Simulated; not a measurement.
**Single-point calculation of H₄SeS**

H₄SeS, computed with RKS PBE0-D4/def2-TZVPPD.

The geometry: rigid move from PBE0-D4/def2-TZVP.

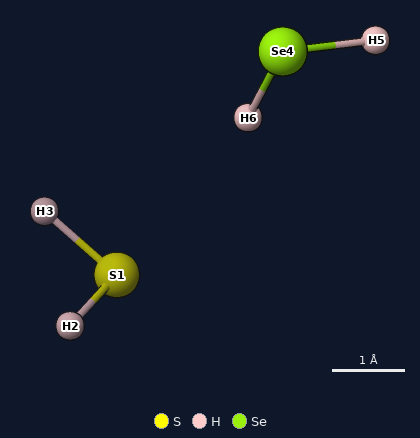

Figure 1. The structure (ball-and-stick view, seen at a tilt; atoms are numbered from 1 in the order of the input). Bond lengths as drawn: H–S 1.34 Å and H–Se 1.47 Å.

Summary:

| quantity | value |
| --- | --- |
| outcome | converged |
| total energy | −76238.9482 eV |
| mean-field energy | −76238.9087 eV |
| dispersion energy | −0.0395 eV |
| SCF solution under orbital rotations | stable |
| HOMO | −7.04 eV |
| LUMO | −0.30 eV |
| hardware | 2 threads of Arm Neoverse V1, 23 GiB of memory available, shared host |
| wall time | 2.3 s (CPU time 4.4 s) |
| peak memory | 0.39 GiB |

The input:
```yaml
crystal:
  periodic: [false, false, false]
  atoms:
    - {symbol: S, position_ang: [-0.112128, -0.981934, -1.590467]}
    - {symbol: H, position_ang: [-0.726039, 0.041754, -2.203156]}
    - {symbol: H, position_ang: [1.105885, -0.486988, -1.858195]}
    - {symbol: Se, position_ang: [-0.025305, 1.394972, 3.020582]}
    - {symbol: H, position_ang: [-0.249269, 0.219469, 3.868373]}
    - {symbol: H, position_ang: [-0.137094, 0.579431, 1.799010]}
basis:
  gaussian: {orbitals: "def2-TZVPPD.json"}
hamiltonian: {xc: pbe0, dispersion: d4}
output: {orbitals: {seedname: orbitals}}
```

Launched with:
```bash
dft run in.yaml --threads 2 --pin off --events-out ev --progress --plain --max-ram 5222MiB
```

The program's output:
```
Functional definition: PBE0
  name "PBE0"
  cite "Adamo & Barone, J. Chem. Phys. 110, 6158 (1999) doi:10.1063/1.478522"
  cite "Perdew, Burke & Ernzerhof, Phys. Rev. Lett. 77, 3865 (1996) doi:10.1103/PhysRevLett.77.3865"
  parent pbe
  parameter a = 0.25
  parameter kappa = 0.804
  parameter beta = 0.06672455060314922
  exchange = (1 - a)*pbe_x(kappa = kappa, mu = beta*pi^2/3) + a*exact_x
  correlation = pbe_c(beta = beta)
1045 factors; their error is unknown
mean field evaluation 1: about -76237.9976 eV, gradient 1.5e1 eV
mean field evaluation 2: about -76238.2689 eV, gradient 1.2e1 eV
mean field evaluation 4: about -76238.5912 eV, gradient 3.7e-1 eV
mean field evaluation 8: about -76238.9086 eV, gradient 2.6e-2 eV
mean field -76238.90861930 eV, -2801.7282151710 hartree, gradient 2.7e-5 eV, S^2 0.000000; 0 other end points of the search recorded, 0 dependent functions left out
reference -76238.90867086 eV, -2801.7282170658 hartree; 27, 27 occupied and 149, 149 virtual orbitals, 1045 factors
Total energy: -76238.94820581 eV, -2801.7296699486 hartree
```

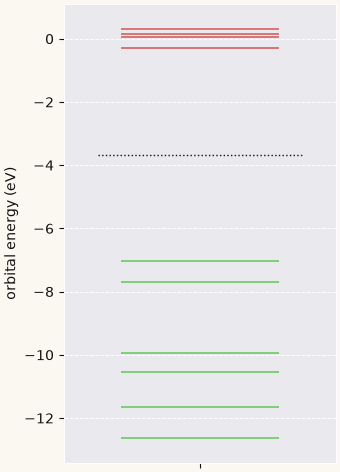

Figure 2. Orbital energies near the frontier; the dotted line parts filled from empty levels, and levels within 0.02 eV of each other stand side by side. Highest filled −7.04 eV, lowest empty −0.30 eV, 6.74 eV apart.
